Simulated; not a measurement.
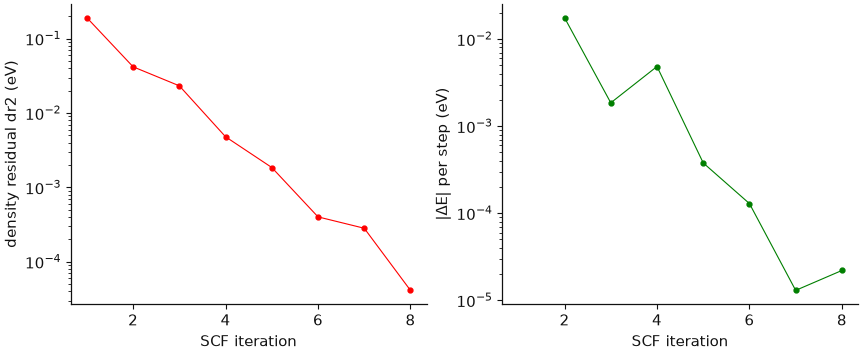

The plot shows the SCF iterations of a calculation: density residual dr2, step-to-step change of the Harris–Foulkes energy. The starting density is a sum of atomic densities corrected by a trained network.

System: CuO (P1, 8 atoms in the cell).
Method: DFT PBE, scalar-relativistic, plane waves, PAW; cutoff 420 eV, 12×8×8 k-mesh, Gaussian smearing of 0.15 eV.

Question: How did this run end?

Answer: It did not finish: the time limit cut it off after 8 iterations. The residual is still falling at the last step (down to 4 × 10⁻⁵).

Timing: the PBE single point behind this was stopped at its time limit after 78 s of wall time on 2 threads of Arm Neoverse V1. Shared host; development build.
